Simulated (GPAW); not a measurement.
# Core-hole calculation of the Li K edge in Li2O (Fm-3m), part 3 of 3

How does the Li K edge of Li2O (Fm-3m) move when the bonds are compressed or stretched?

GPAW 26.7.0; X-ray absorption from dipole matrix elements to empty bands, plane-wave PAW PBE.

So far. Step 4 (Spectrum with FCH, Li atom 2): The hole costs E(hole) − E(ground) = 53.69 eV, and the lowest empty level of the hole cell on the spectrum's mesh lies at 6.21 eV, which puts the zero at 59.90 eV. One term is added: -3.34 eV, since the hole is spin-paired here and a spin-polarised one costs that much less in the free atom (computed apart). The photon energy is then 56.56 eV. The tabulated edge of the element is 54.7 eV.

### Step 8. Spectrum with FCH, Li atom 2

Shorter bonds are expected to push antibonding states and scattering resonances up, and longer ones down; the cell is scaled to test that.

Changed against the first core-hole run: volume scale from 1 to 1.06.

File xas.py:

```python
import numpy as np
from ase import Atoms
from ase.parallel import parprint, paropen
from gpaw import GPAW, PW, FermiDirac, Mixer, MixerDif, setup_paths
from gpaw.test import gen
setup_paths.insert(0, '.')
gen('Li', name='fch1s', xcname='PBE', corehole=(1, 0, 1), write_xml=True)
from gpaw.mpi import world
world.barrier()

atoms = Atoms('O6Li12',
    cell=[[-2.35020756, -2.35020756, -4.70041511],
     [-2.35020756, -2.35020756, 4.70041511],
     [-2.35020756, 4.70041511, 2.35020756]],
    scaled_positions=[[0, 0, 0],
     [0.66666667, 0, 0.33333333],
     [0.5, 0.5, 0],
     [0.33333333, 0, 0.66666667],
     [0.16666667, 0.5, 0.33333333],
     [0.83333333, 0.5, 0.66666667],
     [0.875, 0.625, 0],
     [0.54166667, 0.625, 0.33333333],
     [0.375, 0.125, 0],
     [0.20833333, 0.625, 0.66666667],
     [0.04166667, 0.125, 0.33333333],
     [0.70833333, 0.125, 0.66666667],
     [0.625, 0.875, 0],
     [0.29166667, 0.875, 0.33333333],
     [0.125, 0.375, 0],
     [0.95833333, 0.875, 0.66666667],
     [0.79166667, 0.375, 0.33333333],
     [0.45833333, 0.375, 0.66666667]],
    pbc=True)
atoms.calc = calc = GPAW(legacy_gpaw=True, mode=PW(500), xc='PBE', setups={6: 'fch1s'},
    kpts={'size': (3, 3, 3), 'gamma': True}, occupations=FermiDirac(0.02),
    charge=0, mixer=Mixer(0.1, 5, 50), maxiter=150,
    convergence={'density': 0.0001}, txt='scf.txt')
energy = atoms.get_potential_energy() + calc.get_reference_energy()
ef = calc.get_fermi_level()
out = dict(energy=energy, fermi=ef, forces=atoms.get_forces().tolist())
parprint(f'all-electron energy {energy:.4f} eV, Fermi level {ef:.4f} eV')
ev = np.array([[calc.get_eigenvalues(k, s) for k in range(len(calc.get_ibz_k_points()))] for s in range(calc.get_number_of_spins())])
out['homo'], out['lumo'], out['counts'] = ev[ev < ef].max(), ev[ev > ef].min(), sorted(set((ev < ef).sum((0, 2)).tolist()))
out['filled'] = (ev[:, 0] < ef).sum(1).tolist()

from ase.units import Ha
from gpaw.xas import dipole_matrix_elements
nb = int(calc.get_number_of_electrons() / 2) + 96
top, nb = nb, nb + 8 + nb // 12
nscf = calc.fixed_density(kpts={'size': (4, 4, 4), 'gamma': True}, nbands=nb,
    convergence={'bands': top, 'eigenstates': 1e-5}, maxiter=60, txt='nscf.txt')
cell = atoms.cell.array
ops = [cell.T @ U.T @ np.linalg.inv(cell.T) for U in nscf.wfs.kd.symmetry.op_scc]
filled = [24]  # bands filled in the ground state, by spin
E = np.arange(-6, 34, 0.1)
fwhm = np.interp(E, [4, 25], [0.9, 3.5])
Y, X, zero, highest = 0, 0, 1e9, 1e9
for spin in range(nscf.get_number_of_spins()):
    wfs = nscf.wfs
    A = dipole_matrix_elements(wfs.setups[6])
    eps = np.zeros((wfs.kd.nibzkpts, nb))
    d = np.zeros((3, A.shape[1], wfs.kd.nibzkpts, nb), complex)
    for kpt in wfs.kpt_u:
        if kpt.s == spin and 6 in kpt.P_ani:
            eps[kpt.k] = kpt.eps_n * Ha
            d[:, :, kpt.k] = (kpt.weight * wfs.nspins / 2) ** 0.5 * np.inner(A, kpt.P_ani[6])
    world.sum(eps)
    world.sum(d)
    T = np.einsum('amkn,bmkn->abkn', d, d.conj()).real
    T = sum(np.einsum('ai,ijkn,bj->abkn', R, T, R) for R in ops) / len(ops)
    empty = np.ones_like(eps, bool) & (np.arange(nb) >= filled[spin])
    zero, highest = min(zero, eps[empty].min()), min(highest, eps[:, top - 1].min())
    lines = [(eps, T, empty)] if spin == 0 else lines + [(eps, T, empty)]
for eps, T, empty in lines:
    f = np.einsum('aakn->akn', T).reshape(3, -1)
    x = eps.ravel() - zero
    w = np.interp(x, E, fwhm) / 2.35482
    g = np.exp(-0.5 * ((E[:, None] - x) / w) ** 2) / (w * (2 * np.pi) ** 0.5)
    Y = Y + (f * empty.ravel()) @ g.T
    X = X + (f * ~empty.ravel()) @ g.T
out.update(E=E.round(2).tolist(), xas=Y.tolist(), xes=X.tolist(), zero=zero, valid=highest - zero, nk=len(eps), nb=nb)
for i in range(0, len(E), 10):
    parprint(f'{E[i]:7.2f}', *(f'{v:10.3e}' for v in Y[:, i]))
import json
with paropen('out.json', 'w') as f:
    json.dump(out, f)
```

Command:

```sh
$ OMP_NUM_THREADS=1 mpirun -n 2 gpaw python xas.py
```

Numbers of over 12 decimals in the logs are rounded to 6 here.

Log:

```text
Input parameters:
  convergence: {density: 0.0001}
  kpts: {gamma: True,
         size: (3, 3, 3)}
  maxiter: 150
  mixer: {backend: pulay,
          beta: 0.1,
          method: separate,
          nmaxold: 5,
          weight: 50}
  mode: {ecut: 500.0,
         name: pw}
  occupations: {fixmagmom: False,
                name: fermi-dirac,
                width: 0.02}
  setups: {6: fch1s}
  xc: PBE

Initialize ...

[...]
*p    :     0.628363
*d    :     0.000000
--------------------------------

Diagonalizing with gridspacing h=0.050

state   all-electron     PAW
-------------------------------
2s:      -0.455748    -0.455768
2p:      -0.371637    -0.371747
*d:                   -0.094387
*f:                   -0.020949
-------------------------------
all-electron energy -14708.4708 eV, Fermi level 2.4401 eV
[...]
32.00  8.390e-04  8.390e-04  8.312e-04
  33.00  8.614e-04  8.614e-04  8.460e-04
[key lines of the parts left out:]
Converged after 14 iterations.
Dipole moment: (-0.534977, -0.534962, -0.937852) |e|*Ang
Free energy:    -98.309982
Fermi level: 2.44014
```

It took 3.4 min on 2 MPI ranks of Arm Neoverse V2, shared host; peak memory 0.54 GiB.

```tsv
E (eV)	first run	this run
-2.0	0.00	0.00
-1.0	0.00	0.00
0.0	0.16	0.15
1.0	1.20	1.33
2.0	2.08	2.13
3.0	0.58	0.55
4.0	0.61	1.01
5.0	3.42	3.30
6.0	2.22	1.78
7.0	1.11	1.09
8.0	0.58	0.49
9.0	0.36	0.30
10.0	0.31	0.35
11.0	0.49	0.63
12.0	0.78	0.86
13.0	0.83	0.78
14.0	0.69	0.66
15.0	0.65	0.75
16.0	0.83	0.98
17.0	1.02	1.02
18.0	0.97	0.86
19.0	0.79	0.67
20.0	0.61	0.50
21.0	0.46	0.37
22.0	0.34	0.29
23.0	0.28	0.27
24.0	0.26	0.27
25.0	0.27	0.27
26.0	0.27	0.24
27.0	0.24	0.22
28.0	0.22	0.23
29.0	0.22	0.24
30.0	0.23	0.26
```

Against the first run the r.m.s. difference is 15 %. A shift of -0.2 eV leaves 9 %. The highest intensity below 16 eV goes from 5.2 eV (3.53) to 5.0 eV (3.30).

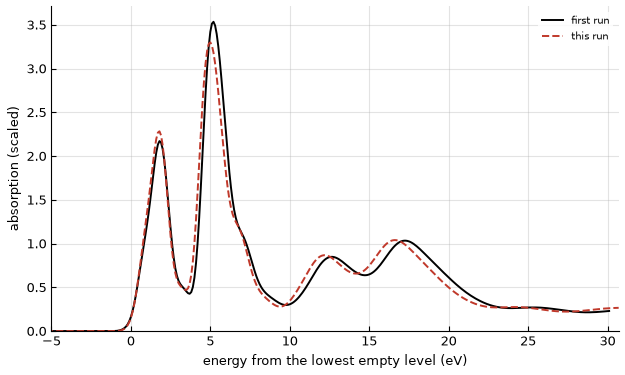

The effect of the change (volume scale from 1 to 1.06).

The photon energy of the zero moves by +0.00 eV.

### Step 9. Supercell without a hole, the energy reference

The cell changes for the next run, so it gets a reference energy of its own.

The cell differs from the one that the last finished run ended in (a 5.757 → 5.811 Å, b 5.757 → 5.811 Å, c 5.757 → 5.811 Å).

File scf.py:

```python
import numpy as np
from ase import Atoms
from ase.parallel import parprint, paropen
from gpaw import GPAW, PW, FermiDirac, Mixer, MixerDif, setup_paths
from gpaw.test import gen
setup_paths.insert(0, '.')
gen('Li', name='nch1s', xcname='PBE', corehole=(1, 0, 0), write_xml=True)
from gpaw.mpi import world
world.barrier()

atoms = Atoms('O6Li12',
    cell=[[-2.37217339, -2.37217339, -4.74434677],
     [-2.37217339, -2.37217339, 4.74434677],
     [-2.37217339, 4.74434677, 2.37217339]],
    scaled_positions=[[0, 0, 0],
     [0.66666667, 0, 0.33333333],
     [0.5, 0.5, 0],
     [0.33333333, 0, 0.66666667],
     [0.16666667, 0.5, 0.33333333],
     [0.83333333, 0.5, 0.66666667],
     [0.875, 0.625, 0],
     [0.54166667, 0.625, 0.33333333],
     [0.375, 0.125, 0],
     [0.20833333, 0.625, 0.66666667],
     [0.04166667, 0.125, 0.33333333],
     [0.70833333, 0.125, 0.66666667],
     [0.625, 0.875, 0],
     [0.29166667, 0.875, 0.33333333],
     [0.125, 0.375, 0],
     [0.95833333, 0.875, 0.66666667],
     [0.79166667, 0.375, 0.33333333],
     [0.45833333, 0.375, 0.66666667]],
    pbc=True)
atoms.calc = calc = GPAW(legacy_gpaw=True, mode=PW(500), xc='PBE', setups={6: 'nch1s'},
    kpts={'size': (3, 3, 3), 'gamma': True}, occupations=FermiDirac(0.02),
    charge=0, mixer=Mixer(0.1, 5, 50), maxiter=150,
    convergence={'density': 0.0001}, txt='scf.txt')
energy = atoms.get_potential_energy() + calc.get_reference_energy()
ef = calc.get_fermi_level()
out = dict(energy=energy, fermi=ef, forces=atoms.get_forces().tolist())
parprint(f'all-electron energy {energy:.4f} eV, Fermi level {ef:.4f} eV')
ev = np.array([[calc.get_eigenvalues(k, s) for k in range(len(calc.get_ibz_k_points()))] for s in range(calc.get_number_of_spins())])
out['homo'], out['lumo'], out['counts'] = ev[ev < ef].max(), ev[ev > ef].min(), sorted(set((ev < ef).sum((0, 2)).tolist()))
out['filled'] = (ev[:, 0] < ef).sum(1).tolist()
import json
with paropen('out.json', 'w') as f:
    json.dump(out, f)
```

Command:

```sh
$ OMP_NUM_THREADS=1 mpirun -n 2 gpaw python scf.py
```

Log:

```text
Input parameters:
  convergence: {density: 0.0001}
  kpts: {gamma: True,
         size: (3, 3, 3)}
  maxiter: 150
  mixer: {backend: pulay,
          beta: 0.1,
          method: separate,
          nmaxold: 5,
          weight: 50}
  mode: {ecut: 500.0,
         name: pw}
  occupations: {fixmagmom: False,
                name: fermi-dirac,
                width: 0.02}
  setups: {6: nch1s}
  xc: PBE

Initialize ...

[...]
--------------------------------
2s(1) :    -0.105634     0.996748
*s    :     0.894366
2p(0) :    -0.040062     0.995801
*p    :     0.959938
*d    :     0.000000
--------------------------------

Diagonalizing with gridspacing h=0.050

state   all-electron     PAW
-------------------------------
2s:      -0.105634    -0.105613
2p:      -0.040062    -0.039956
*d:                    0.026585
*f:                    0.060870
-------------------------------
all-electron energy -14762.6023 eV, Fermi level 1.9297 eV
[key lines of the parts left out:]
Converged after 15 iterations.
Dipole moment: (0.001343, 0.001344, 0.001123) |e|*Ang
Free energy:    -84.034659
Fermi level: 1.92971
```

The job ended after 23 s (2 MPI ranks; peak memory 0.28 GiB; 46 s of CPU time).

Reference energy: -14762.602 eV with the cores included.

### Step 10. Spectrum with FCH, Li atom 2

Shorter bonds are expected to push antibonding states and scattering resonances up, and longer ones down; the cell is scaled to test that.

Changed against the first core-hole run: volume scale from 1 to 1.09.

xas.py, as its differences from that of step 8:

```diff
@@ -11,5 +11,5 @@
 atoms = Atoms('O6Li12',
-    cell=[[-2.35020756, -2.35020756, -4.70041511],
-     [-2.35020756, -2.35020756, 4.70041511],
-     [-2.35020756, 4.70041511, 2.35020756]],
+    cell=[[-2.37217339, -2.37217339, -4.74434677],
+     [-2.37217339, -2.37217339, 4.74434677],
+     [-2.37217339, 4.74434677, 2.37217339]],
     scaled_positions=[[0, 0, 0],
@@ -47,3 +47,3 @@
 from gpaw.xas import dipole_matrix_elements
-nb = int(calc.get_number_of_electrons() / 2) + 96
+nb = int(calc.get_number_of_electrons() / 2) + 98
 top, nb = nb, nb + 8 + nb // 12
```

Command:

```sh
$ OMP_NUM_THREADS=1 mpirun -n 2 gpaw python xas.py
```

Log:

```text
Input parameters:
  convergence: {density: 0.0001}
  kpts: {gamma: True,
         size: (3, 3, 3)}
  maxiter: 150
  mixer: {backend: pulay,
          beta: 0.1,
          method: separate,
          nmaxold: 5,
          weight: 50}
  mode: {ecut: 500.0,
         name: pw}
  occupations: {fixmagmom: False,
                name: fermi-dirac,
                width: 0.02}
  setups: {6: fch1s}
  xc: PBE

Initialize ...

[...]
*p    :     0.628363
*d    :     0.000000
--------------------------------

Diagonalizing with gridspacing h=0.050

state   all-electron     PAW
-------------------------------
2s:      -0.455748    -0.455768
2p:      -0.371637    -0.371747
*d:                   -0.094387
*f:                   -0.020949
-------------------------------
all-electron energy -14708.1303 eV, Fermi level 2.2220 eV
[...]
32.00  8.781e-04  8.781e-04  8.649e-04
  33.00  9.091e-04  9.092e-04  8.937e-04
[key lines of the parts left out:]
Converged after 17 iterations.
Dipole moment: (-0.537455, -0.537437, -0.945183) |e|*Ang
Free energy:    -97.969514
Fermi level: 2.22200
```

The job ended after 3.3 min (2 MPI ranks; peak memory 0.54 GiB; 6.6 min of CPU time).

```tsv
E (eV)	first run	this run
-2.0	0.00	0.00
-1.0	0.00	0.00
0.0	0.16	0.11
1.0	1.20	1.27
2.0	2.08	2.26
3.0	0.58	0.57
4.0	0.61	1.04
5.0	3.42	3.19
6.0	2.22	1.76
7.0	1.11	1.11
8.0	0.58	0.48
9.0	0.36	0.29
10.0	0.31	0.37
11.0	0.49	0.67
12.0	0.78	0.88
13.0	0.83	0.77
14.0	0.69	0.67
15.0	0.65	0.80
16.0	0.83	1.02
17.0	1.02	1.00
18.0	0.97	0.82
19.0	0.79	0.63
20.0	0.61	0.46
21.0	0.46	0.35
22.0	0.34	0.28
23.0	0.28	0.27
24.0	0.26	0.28
25.0	0.27	0.26
26.0	0.27	0.24
27.0	0.24	0.23
28.0	0.22	0.24
29.0	0.22	0.26
30.0	0.23	0.27
```

Against the first run the r.m.s. difference is 16 %. The highest intensity below 16 eV goes from 5.2 eV (3.53) to 5.0 eV (3.19).

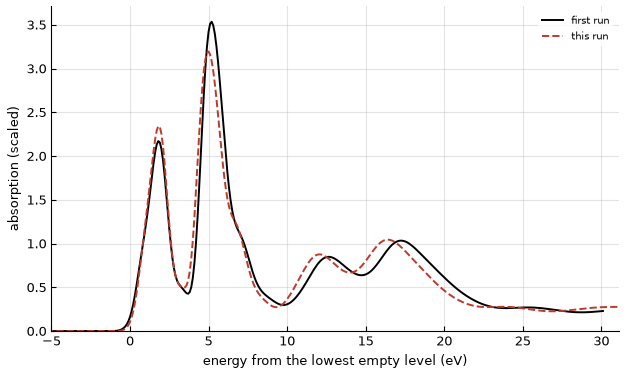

The effect of the change (volume scale from 1 to 1.09).

The photon energy of the zero moves by -0.08 eV.

### Step 11. The volumes side by side

```tsv
volume	nearest distance (Å)	shift of the zero (eV)	maximum 1 (eV above own zero)	maximum 2 (eV above own zero)	maximum 3 (eV above own zero)	maximum 4 (eV above own zero)
0.97	1.976	-0.05	1.9	5.4	12.9	17.6
1	1.996	+0.00	1.8	5.2	12.6	17.2
1.06	2.035	+0.00	1.8	5.0	12.2	16.6
1.09	2.054	-0.08	1.8	5.0	12.1	16.4
```

The curves, each shifted by its zero's change so that they share one photon-energy axis, counted from the zero at V × 1:

```tsv
E (eV)	V × 0.97	V × 1	V × 1.06	V × 1.09
-2.0	0.00	0.00	0.00	0.00
-1.0	0.00	0.00	0.00	0.00
0.0	0.17	0.16	0.15	0.15
1.0	1.14	1.20	1.33	1.39
2.0	2.05	2.08	2.13	2.14
3.0	0.60	0.58	0.55	0.54
4.0	0.48	0.61	1.01	1.25
5.0	3.32	3.42	3.30	3.17
6.0	2.54	2.22	1.78	1.65
7.0	1.12	1.11	1.09	1.06
8.0	0.63	0.58	0.49	0.46
9.0	0.39	0.36	0.30	0.28
10.0	0.31	0.31	0.35	0.39
11.0	0.43	0.49	0.63	0.70
12.0	0.71	0.78	0.86	0.88
13.0	0.84	0.83	0.78	0.76
14.0	0.73	0.69	0.66	0.67
15.0	0.63	0.65	0.75	0.82
16.0	0.75	0.83	0.98	1.03
17.0	0.98	1.02	1.02	0.99
18.0	1.01	0.97	0.86	0.81
19.0	0.86	0.79	0.67	0.62
20.0	0.68	0.61	0.50	0.45
21.0	0.51	0.46	0.37	0.34
22.0	0.38	0.34	0.29	0.28
23.0	0.30	0.28	0.27	0.27
24.0	0.26	0.26	0.27	0.28
25.0	0.26	0.27	0.27	0.26
26.0	0.27	0.27	0.24	0.23
27.0	0.26	0.24	0.22	0.23
28.0	0.23	0.22	0.23	0.24
29.0	0.21	0.22	0.24	0.26
30.0	0.21	0.23	0.26	0.27
```

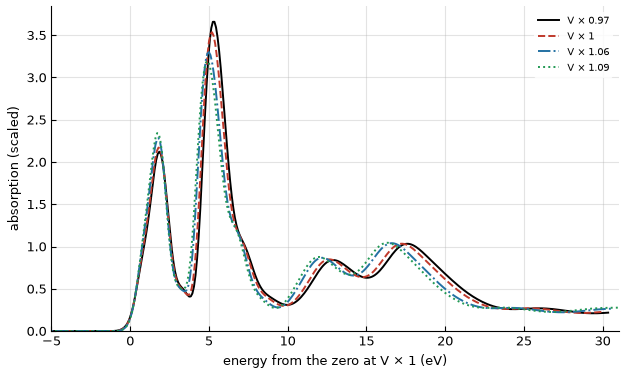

The edge at each volume, on one photon-energy scale.

### Step 12. Results

```
absorber and edge                               : Li K, atom 2 of the ground-state input (counted from 1)
surroundings                                    : 4 O at 2.00 Å (tetrahedral, site symmetry -43m)
highest intensity below 16 eV                   : 5.2 eV above the zero, height 3.53
photon energy of the zero, with the added terms : 56.6 eV (raw 59.9 eV; uncertain by a few eV)
```

In words: From V × 0.97 to V × 1.09 the nearest distance grows by 0.078 Å and the zero moves by -0.03 eV. Above their own zero, the maxima move from 1.9 to 1.8 eV, from 5.4 to 5.0 eV, from 12.9 to 12.1 eV and from 17.6 to 16.4 eV. The one highest in energy moves most, in the direction that the rule ΔE·R² ≈ constant for scattering resonances gives. The Li K edge of atom 2, with 4 O at 2.00 Å (tetrahedral, site symmetry -43m), has its highest intensity of the first 16 eV at 5.2 eV above the zero, near 62 eV in photon energy (uncertain by a few eV), 3.5 times the mean level of the first 20 eV (Gaussian full width 0.9 eV up to 4 eV, rising linearly to 3.5 eV at 25 eV). The holes are only 5.6 Å apart, so the shape is probably not converged with cell size; no larger cell was run here. The mesh is coarse (0.34 Å⁻¹ between points), so small maxima may be mesh ripples. The structure is a published determination, not relaxed.

[Banner, clock and machine lines of the logs are left out without a mark of their own.]

[Logs are printed without paths, hosts, clocks, repeated set-up lines and the standing remarks that a program may print on its own settings, such as how far it seeks lower states.]

[Hosts, paths, dates, database ids (printed as entryN), source tags and the programs' standing remarks are cut or masked in the printed files.]

[Lists of maxima count a maximum above −3 eV only where it reaches 4 % of the highest in the window and stands out from its surroundings by 2 % of it (1.5 % where it reaches 55 %); shoulders and weaker maxima are passed over, and of the rest the first, up to two pre-edge ones and the few strongest are named.]
